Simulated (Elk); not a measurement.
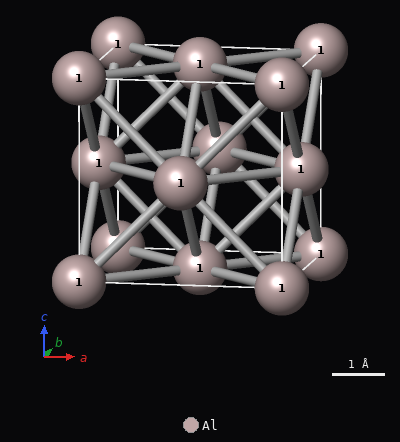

The structure (ball-and-stick view of the cell 4 times as large as that of the calculation, set on its symmetry axes, seen slightly off an axis; atoms are numbered from 1 in the order of the input). Near neighbours in the crystal (not all of them lie inside the picture): Al has 12 Al at 2.86 Å.

## Al: single-point calculation

System: Al (1 atom in the cell).
Method: DFT, LDA (Perdew-Wang), all-electron APW+lo, Dirac cores, scalar-relativistic bands; ground state, no spin polarisation (Elk 11.2.3 (patched build)).

The structure derives from an entry of the Crystallography Open Database.

Standard output:
```
┌─────────────────────────────────┐
│ Elk code version 11.2.3 started │
└─────────────────────────────────┘

┌──────────────────┐
│ Current task : 0 │
└──────────────────┘

Warning(gndstate): core states of species 1 leak from the muffin-tin :   0.4989815569E-03

┌──────────────────┐
│ Elk code stopped │
└──────────────────┘
```

INFO.OUT (set-up, first and last loops):
```
┌─────────────────────────┐
│ Elk code version 11.2.3 │
└─────────────────────────┘

All units are atomic (Hartree, Bohr, etc.)

┌─────────────────────────────────────────────────┐
│ Ground-state run starting from atomic densities │
└─────────────────────────────────────────────────┘

Lattice vectors :
   0.000000000       3.826326906       3.826326906
   3.826326906       0.000000000       3.826326906
   3.826326906       3.826326906       0.000000000

Reciprocal lattice vectors :
 -0.8210465888      0.8210465888      0.8210465888
  0.8210465888     -0.8210465888      0.8210465888
  0.8210465888      0.8210465888     -0.8210465888

Unit cell volume      :    112.0408024
Brillouin zone volume :    2.213927498

Muffin-tin inner radius fraction :   0.1000000000E-01

Nuclei treated as point charges

Species : 1 (Al)
 parameters loaded from : Al.in
 name : aluminium
 nuclear charge    :   -13.00000000
 electronic charge :    13.00000000
 atomic mass :    49184.33496
 muffin-tin radius :    2.200000000
 number of radial points in muffin-tin :    597
 inner part over the whole radius :   0.9988253821E-02
 number on inner part of muffin-tin    :    421
 approximate nuclear radius :   0.5839653600E-04
 number of mesh points to nuclear radius :    194
 atomic positions (lattice), magnetic fields (Cartesian) :
  1 :   0.00000000  0.00000000  0.00000000    0.00000000  0.00000000  0.00000000

Total number of atoms per unit cell :    1
Total muffin-tin volume :    44.60223810
 ratio of muffin-tin to unit cell volume :   0.3980892419

Spin treatment :
 spin-unpolarised

Number of Bravais lattice symmetries :   48
Number of crystal symmetries         :   48
Crystal has inversion symmetry
Real symmetric eigensolver will be used

k-point grid :     12    12    12
k-point offset :    0.000000000       0.000000000       0.000000000
k-point set is reduced with full crystal symmetry group
Total number of k-points :       72

Muffin-tin radius times maximum |G+k| :    7.500000000
 using average radius
Maximum |G+k| for APW functions       :    3.409090909
Maximum (1/2)|G+k|²                   :    5.810950413
Maximum |G| for potential and density :    14.00000000
Constant for pseudocharge density :    8
 order of it for each species :   15
 order of it for pair densities of each species (exact exchange by exxq0 0: 16) :   11
Radial integration step length :    4

G-vector grid sizes :     25    25    25
Number of G-vectors :     5065

Maximum angular momentum used for
 APW functions            :    9
 outer part of muffin-tin :    7
 inner part of muffin-tin :    2

Total nuclear charge    :   -13.00000000
Total core charge       :    4.000000000
Total valence charge    :    9.000000000
Total excess charge     :    0.000000000
Total electronic charge :    13.00000000

Effective Wigner radius, rₛ :    1.271885696

Number of empty states         :      5
Total number of valence states :     10
Total number of core states    :      4

Third-order local-orbitals added for an l without core states : T
Total number of local-orbitals :     20

Exchange-correlation functional :      3     0     0
 Perdew-Wang/Ceperley-Alder, Phys. Rev. B 45, 13244 (1992)
 gradient requirement :    0
 local density approximation (LDA)

Smearing type :    3
 Fermi-Dirac
Smearing width :   0.1000000000E-02
Effective electronic temperature (K) :    315.7750248

Mixing type :    3
 Broyden mixing, J. Phys. A: Math. Gen. 17, L317 (1984)

Kohn-Sham potential initialised from atomic data

┌──────────────────────────────┐
│ Self-consistent loop started │
└──────────────────────────────┘

┌─────────────────┐
│ Loop number : 1 │
└─────────────────┘

Energies :
 Fermi                       :     0.20467357397631
 sum of occupied eigenvalues :     -129.43692193579
 electron kinetic            :      241.81163351608
 core electron kinetic       :      179.60978429187
 Coulomb                     :     -466.14233105613
 Coulomb potential           :     -347.79583872012
 nuclear-nuclear             :     -50.625685551848
 electron-nuclear            :     -484.40490512916
 Hartree                     :      68.888259624877
 Madelung                    :     -292.24441169607
 xc potential                :     -23.452716731749
 exchange                    :     -16.692536551732
 correlation                 :    -0.98830601819986
 electron entropic           :    -0.22937496734487E-04
 total energy                :     -242.01156304748

Charges :
 core                        :    4.000000000
 valence                     :    9.000000000
 interstitial                :    1.782202317
 muffin-tins (core leakage)
  species : 1 (Al)
   atom 1                    :    11.21779768     (  0.5245010422E-03)
 total in muffin-tins        :    11.21779768
 total calculated charge     :    12.99946220
 total charge                :    13.00000000
 error                       :   0.5377989929E-03

[... loops left out ...]

┌──────────────────┐
│ Loop number : 13 │
└──────────────────┘

Energies :
 Fermi                       :     0.25642715320411
 sum of occupied eigenvalues :     -129.11442964287
 electron kinetic            :      242.09413345009
 core electron kinetic       :      179.64883042589
 Coulomb                     :     -466.31774566834
 Coulomb potential           :     -347.83629287722
 nuclear-nuclear             :     -50.625685551848
 electron-nuclear            :     -484.71683609916
 Hartree                     :      69.024775982671
 Madelung                    :     -292.39959922973
 xc potential                :     -23.372270215744
 exchange                    :     -16.707129300497
 correlation                 :    -0.98871310856205
 electron entropic           :    -0.21057672841947E-04
 total energy                :     -241.91947568498

Charges :
 core                        :    4.000000000
 valence                     :    9.000000000
 interstitial                :    1.770673119
 muffin-tins (core leakage)
  species : 1 (Al)
   atom 1                    :    11.22932688     (  0.4989815569E-03)
 total in muffin-tins        :    11.22932688
 total calculated charge     :    12.99948359
 total charge                :    13.00000000
 error                       :   0.5164060949E-03

┌──────────────────────────────┐
│ Self-consistent loop stopped │
└──────────────────────────────┘

Warning : core states of species 1 leak from the muffin-tin :   0.4989815569E-03

Wrote STATE.OUT
```

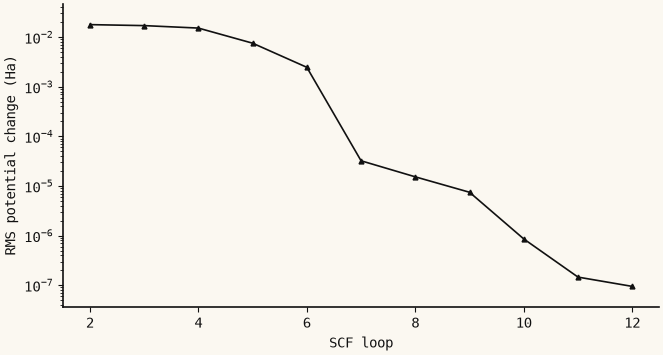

Convergence of the self-consistent field: RMS potential change against the SCF loop. The residual falls at every step.

This output came from the following input.

Input file (elk.in):
```
tasks
  0

xctype
  3

rgkmax
  7.5

gmaxvr
  14.0

lmaxapw
  9

lmaxo
  7

lmaxi
  2

nrmtscf
  1.5

lradstp
  4

nempty
  5

epspot
  1e-06

epsengy
  0.0001

maxscl
  150

swidth
  0.001

sppath
  './'

avec
  0.00000000000 3.82632690577 3.82632690577
  3.82632690577 0.00000000000 3.82632690577
  3.82632690577 3.82632690577 0.00000000000

atoms
  1
  'Al.in'
  1
  0.000000000000 0.000000000000 0.000000000000   0.000 0.000 0.000

ngridk
  12 12 12
```

Run as:
```bash
OMP_NUM_THREADS=1 elk
```

Key numbers:

```tsv
quantity	value
outcome	converged
space group (tolerance 0.01 Å)	Fm-3m (225)
total energy	−241.919476 hartree
Fermi energy	0.256427 hartree
hardware	1 thread of Arm Neoverse V1, 24 GiB of memory available, shared host
wall time	4.4 s
peak memory	0.04 GiB
```

Notes:

Warnings of the run: core states of species 1 leak from the muffin-tin.
